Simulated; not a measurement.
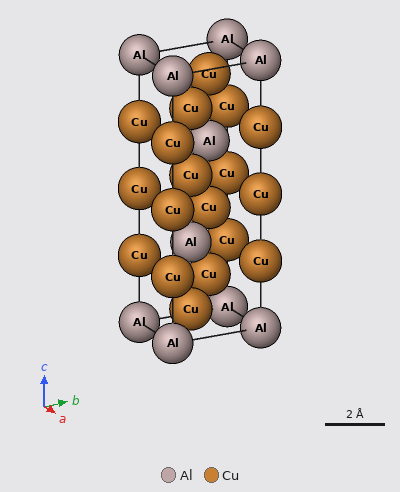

Fig. 1: The structure as given in the input (spheres-only view of the cell 3 times as large as that of the calculation, set on its symmetry axes, seen slightly off an axis). An atom can appear more than once, as a periodic image.

AlCu$_{3}$: single-point calculation

- system: AlCu$_{3}$ (R-3m, 4 atoms in the cell)
- method: DFT PBE, scalar-relativistic, plane waves, PAW, PAW set soft_1, no spin polarisation

The structure derives from a Materials Project entry.

### The input
```yaml
crystal:
  lattice:
    - [-0.2322135962, 2.8152089262, 2.8152089262]
    - [2.8152089262, -0.2322135962, 2.8152089262]
    - [2.8152089262, 2.8152089262, -0.2322135962]
  atoms:
    - { symbol: Al, position: [0.0, 0.0, 0.0] }
    - { symbol: Cu, position: [0.5, 0.5, 0.5] }
    - { symbol: Cu, position: [0.25, 0.25, 0.25] }
    - { symbol: Cu, position: [0.75, 0.75, 0.75] }
basis:
  ecutwfc: 520.0
kpoints:
  mp_grid: { grid: [14, 14, 14] }
hamiltonian:
  xc: pbe
  pseudopotentials: { kind: paw, paw: { folder: soft_1 } }
scf:
  occupations: { method: gaussian, width: 0.15 }
output:
  forces: true
  stress: true
  eigenvalues: true
  write_density: true
  write_potential: true
  elf: true
  volumetric_format: npy
```

Run on 2 threads of Intel Xeon (Granite Rapids), 32 GiB of memory available, shared host.

Launched with:
```bash
dft run input.yaml --threads 2 --pin off --max-ram 4096MiB --backend cpu --events-out ev --progress --plain --runs-dir out
```

### Output
```
Engine: dft, x86_64-unknown-linux-gnu
Pseudopotentials: kind: paw
Pseudopotential: Al, paw, valence charge 3, recommended cutoff 420 eV (normal), [file]
Pseudopotential: Cu, paw, valence charge 19, recommended cutoff 420 eV (normal), [file]
Functional definition: PBE
  parameter kappa = 0.804
  parameter beta = 0.06672455060314922
  exchange = pbe_x(kappa = kappa, mu = beta*pi^2/3)
  correlation = pbe_c(beta = beta)
Crystal: 4 atoms, lattice volume = 50.132 Å³
Basis set: ecut = 520 eV, 1361 PW (Γ), exchange–correlation on 60×60×60 points (8 copies of the dense FFT grid, shifted against one another)
Bands: 36, of which v1, the nominal top of the filled ones, is band 30 counted from 1 (29 counted from 0)
Symmetry: 12 space group operations
Space group: R-3m (ITA 166), of the structure as read, at distance tolerance 3.7e-5 Å
k-points: 288 of 2744
Non-local potential: Al, projectors of the file, l = 0: 2, l = 1: 2, l = 2: 1
Non-local potential: Cu, projectors of the file, l = 0: 3, l = 1: 2, l = 2: 3, l = 3: 1
PAW form: soft (Blöchl's): semilocal exchange-correlation on the pseudo side does not see the compensation charge
PAW one-centre angular grid: Al, 110 points (default); XC on 64 Gauss nodes
PAW one-centre angular grid: Cu, 590 points (default); XC on 64 Gauss nodes
Initial density: superposition of atomic densities (chi_scale 0.1, normalization cell, long waves kept (reshape's long-wave potential 0.00 eV rms))
Initial wavefunctions: pseudopotential atomic-orbital guess
Functional: x = pbe(κ = 0.804, μ = 0.2195149727645171), c = pbe(β = 0.06672455060314922)
SCF iter   1: F=—  HF=-20417.571103 eV  |F-HF|=—  |Δ(HF+E_count)|=         —  Δρ=2.85e-1  dr2=2.68e1  ethr=3.10e-3  ⟨swp⟩=4.7  Hψ=34599  notcnv=0  defer=1
preconditioner: auto → Kerker (q_TF=auto, 2.811 Å⁻¹)  [metal: Δε(μ)=0.021 eV  Ē_g=7.389 eV  σ=0.150 eV  W_gap=0.08  n_scr=14 (ndim 8)  ℏωp=31.5 eV  f_vac=0.000  D(μ)=1.60/eV (n_scr^D=14)]
SCF iter   2: F=—  HF=-20414.148710 eV  |F-HF|=—  |Δ(HF+E_count)|=    3.42e0  Δρ=7.66e-2  dr2=2.71e0  ethr=3.10e-3  ⟨swp⟩=2.0  Hψ=22124  notcnv=0  defer=378
SCF iter   3: F=—  HF=-20413.509787 eV  |F-HF|=—  |Δ(HF+E_count)|=   6.39e-1  Δρ=4.88e-2  dr2=1.12e0  ethr=3.10e-3  ⟨swp⟩=2.0  Hψ=13819  notcnv=0  defer=387
SCF iter   4: F=—  HF=-20413.328938 eV  |F-HF|=—  |Δ(HF+E_count)|=   1.81e-1  Δρ=1.01e-2  dr2=5.78e-2  ethr=1.86e-3  ⟨swp⟩=2.0  Hψ=15181  notcnv=0  defer=387
SCF iter   5: F=—  HF=-20413.366930 eV  |F-HF|=—  |Δ(HF+E_count)|=   3.80e-2  Δρ=7.93e-3  dr2=1.76e-2  ethr=9.63e-5  ⟨swp⟩=2.1  Hψ=18942  notcnv=0  defer=386
SCF iter   6: F=—  HF=-20413.361898 eV  |F-HF|=—  |Δ(HF+E_count)|=   5.03e-3  Δρ=1.46e-3  dr2=7.11e-4  ethr=2.94e-5  ⟨swp⟩=2.0  Hψ=16327  notcnv=0  defer=386
SCF iter   7: F=—  HF=-20413.363321 eV  |F-HF|=—  |Δ(HF+E_count)|=   1.42e-3  Δρ=6.42e-4  dr2=2.15e-4  ethr=1.19e-6  ⟨swp⟩=2.0  Hψ=18614  notcnv=0  defer=386
SCF iter   8: F=—  HF=-20413.363276 eV  |F-HF|=—  |Δ(HF+E_count)|=   4.53e-5  Δρ=1.31e-4  dr2=1.27e-5  ethr=3.59e-7  ⟨swp⟩=2.0  Hψ=14497  notcnv=0  defer=386
SCF iter   9: F=—  HF=-20413.363267 eV  |F-HF|=—  |Δ(HF+E_count)|=   8.82e-6  Δρ=3.88e-5  dr2=9.70e-7  ethr=2.11e-8  ⟨swp⟩=2.0  Hψ=15016  notcnv=0  defer=386
SCF iter  10: F=—  HF=-20413.363266 eV  |F-HF|=—  |Δ(HF+E_count)|=   3.51e-7  Δρ=1.01e-5  dr2=2.76e-8  ethr=1.67e-10  ⟨swp⟩=10.8  Hψ=70757  notcnv=0
SCF iter  11: F=—  HF=-20413.363266 eV  |F-HF|=—  |Δ(HF+E_count)|=   1.14e-8  Δρ=5.05e-6  dr2=8.72e-9  ethr=4.60e-11  ⟨swp⟩=6.2  Hψ=54718  notcnv=0
SCF iter  12: F=-20413.363266 eV  HF=-20413.363266 eV  |F-HF|=2.47e-9  |Δ(HF+E_count)|=   1.77e-8  Δρ=2.64e-6  dr2=1.92e-9  ethr=1.45e-11  ⟨swp⟩=6.0  Hψ=54366  notcnv=0
SCF 1 converged in 12 iterations: F = -20413.363266 eV  dr2 = 1.92e-9
  greatest PAW one-centre occupation: 0.999 electrons in one spin orbital (limit 2), on the Cu atom at site 1 (counted from 0), in its partial waves of l = 0
```

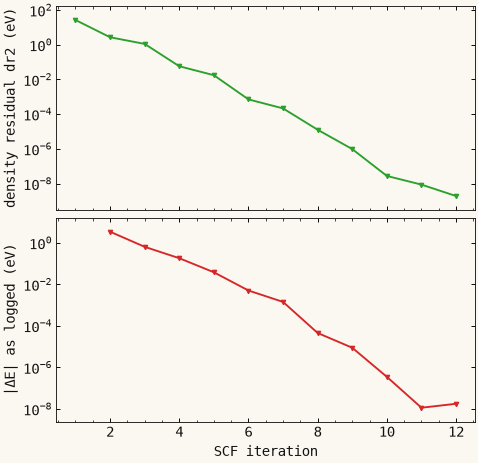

Fig. 2: Convergence of the self-consistent field: density residual dr2 and size of the energy change against the SCF iteration. The residual falls at every step.

```
SCF converged after 12 iterations
Free energy (F): -20413.363266 eV
Harris-Foulkes:  -20413.363266 eV  (|F-HF|=2.47e-9)
Internal energy: -20413.350769 eV  (E = F + TS)
E sigma→0 (E₀):  -20413.357017 eV
Entropy (-TS):   -0.012498 eV (-3.124 meV/atom)
Fermi energy:    14.425371 eV
--- Per-component energies (eV) ---
  E_band       = -1210.720418
  E_kinetic    = 808.994263
  E_local      = -15492.390567  (includes V_loc(G=0)·N_el)
  E_nonlocal   = 2679.529323
  E_hartree    = 6659.611651
  E_xc         = -245.800638
  E_vxc        = -297.957619  (∫ρ·V_xc dr)
  E_paw        = -5914.464261  (= ΣΔE_a)
  E_vpaw       = -2228.126672  (= ΣTr[D̂ρ^β])
  E_aug_tail   = 0.001049  (compensation charges beyond the density's cutoff)
  E_ewald      = -8908.831589
  E_smearing   = -0.012498  (= −TS)
  E_closure    = 0.000000  (closes the sum)
  Σ components = -20413.363266   (vs F -20413.363266, Δ=0.00e0)
--- Forces (eV/Å), atoms counted from 1 ---
  atom   1  Al     0.00000000    -0.00000000    -0.00000000
  atom   2  Cu     0.00000000     0.00000000     0.00000000
  atom   3  Cu    -0.03663610    -0.03663610    -0.03663610
  atom   4  Cu     0.03663610     0.03663610     0.03663610
  max |Σ_I F_I| component: 2.78e-17 eV/Å
--- Stress (GPa, compression-positive) ---
        3.000079      10.894562      10.894562
       10.894562       3.000079      10.894562
       10.894562      10.894562       3.000079
  P = ⅓ Tr σ = 3.0001 GPa (30.001 kbar)
--- Band table (eV; the first three rows and the last of 288) ---
  k-point 0: bands = ["-98.7604", "-98.7585", "-98.4291", "-56.2034", "-56.2023", "-56.0990", "-56.0990", "-56.0902", "-56.0902", "-55.8370", "-55.7800", "-55.7800", "4.0336", "9.8319", "9.8319", "9.8797", "9.8797", "9.9553", "10.4144", "10.8198", "10.8198", "11.5833", "11.5833", "11.8096", "11.8127", "11.8127", "12.0247", "12.0247", "17.6195", "17.6195", "17.7670", "18.0658", "18.0658", "18.2555", "20.3501", "20.6459"]
  k-point 1: bands = ["-98.7604", "-98.7585", "-98.4291", "-56.2039", "-56.2018", "-56.0990", "-56.0989", "-56.0903", "-56.0903", "-55.8370", "-55.7800", "-55.7800", "4.0986", "9.7907", "9.8271", "9.8577", "9.9424", "9.9821", "10.4211", "10.8083", "10.8129", "11.5485", "11.5493", "11.7196", "11.8367", "11.8735", "12.0139", "12.0249", "16.4604", "17.3854", "17.5140", "18.3781", "18.4720", "19.1139", "20.3476", "20.6063"]
  k-point 2: bands = ["-98.7603", "-98.7586", "-98.4292", "-56.2047", "-56.2010", "-56.0989", "-56.0986", "-56.0907", "-56.0904", "-55.8370", "-55.7800", "-55.7799", "4.2928", "9.7545", "9.7671", "9.8352", "10.0399", "10.0513", "10.4431", "10.7749", "10.7770", "11.4570", "11.4689", "11.6008", "11.8836", "11.9133", "11.9859", "12.0261", "15.1756", "17.1047", "17.2369", "18.7594", "18.8305", "19.4326", "20.1058", "20.5375"]
  k-point 287: bands = ["-98.7593", "-98.7593", "-98.4294", "-56.2067", "-56.1989", "-56.0961", "-56.0961", "-56.0944", "-56.0944", "-55.8375", "-55.7788", "-55.7788", "7.4688", "7.8721", "9.9529", "9.9529", "10.0381", "10.5307", "10.5307", "10.6969", "10.6969", "10.9701", "11.0681", "11.0681", "11.7291", "11.7291", "12.0749", "12.0749", "12.3079", "16.4097", "16.4097", "16.6312", "16.6312", "16.7033", "18.6130", "25.2375"]
```

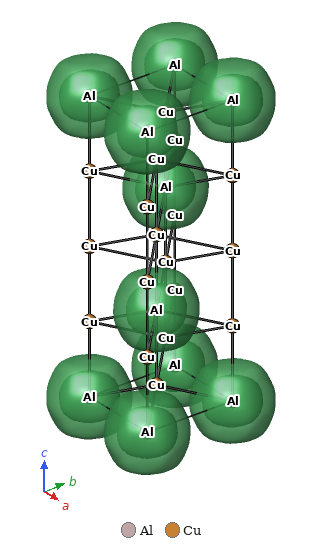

Fig. 3: Isosurface of the electron localisation function at 0.45 (green), seen slightly off an axis. Only the valence region is drawn (cores and ρ < 0.01 e/Å³ removed). Sticks mark near contacts. The outline is the cell set on symmetry axes. Along the contacts the grid gives the following. Al–Cu (2.34 Å): the ELF peaks at about 0.60 between the atoms. Cu–Cu (2.34 Å): the ELF is about 0.20 at the midpoint (no localised pair between them). Core electrons are frozen (PAW), so the fields are smoothed inside the atomic spheres.

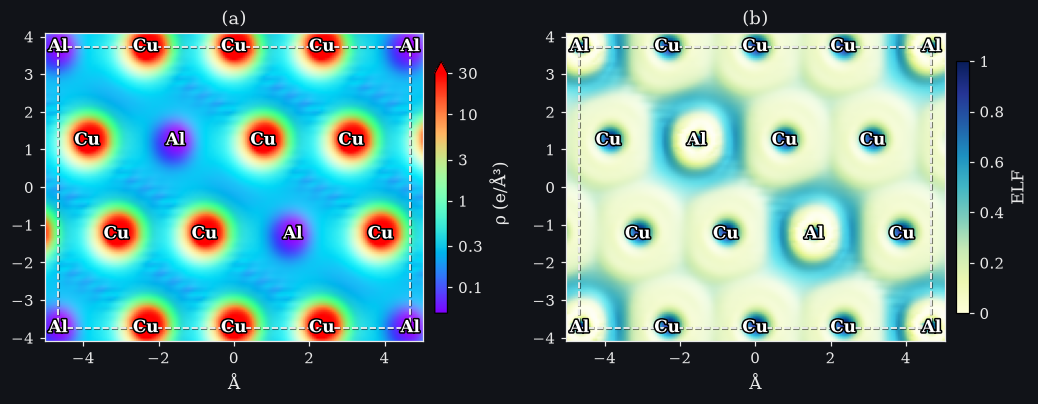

Fig. 4: (a) valence pseudo-density; (b) electron localisation function on the (110) plane of the conventional cell. Al–Cu (2.34 Å): ρ is about 0.36 e/Å³ halfway; the ELF peaks at about 0.60 between the atoms. Cu–Cu (2.34 Å): ρ is about 0.38 e/Å³ halfway; the ELF is about 0.20 at the midpoint (no localised pair between them). Cu–Cu (2.61 Å): ρ is about 0.25 e/Å³ halfway; the ELF is about 0.25 at the midpoint (no shared electron pair). Al–Cu (2.61 Å): the density is about 0.25 e/Å³ at the midpoint; the ELF is about 0.40 at the midpoint, which marks metallic bonding. Away from the nuclei the density in this plane falls to 0.17 e/Å³ at its lowest. The strong features right at Cu lie inside the PAW spheres (semicore, d or f shells) and say nothing about bonding.

### Results in brief

| quantity | value |
| --- | --- |
| outcome | converged |
| space group (tolerance 0.01 Å) | R-3m (166) |
| electrons treated | 60 |
| free energy | −20413.3633 eV |
| Fermi energy | 14.425 eV |
| gap on the k-point mesh | none (metallic) |
| pressure | 3.00 GPa |
| largest force (length of the vector) | 0.063 eV/Å |
| wall time | 15 s (CPU time 30 s) |
| peak memory | 0.75 GiB |
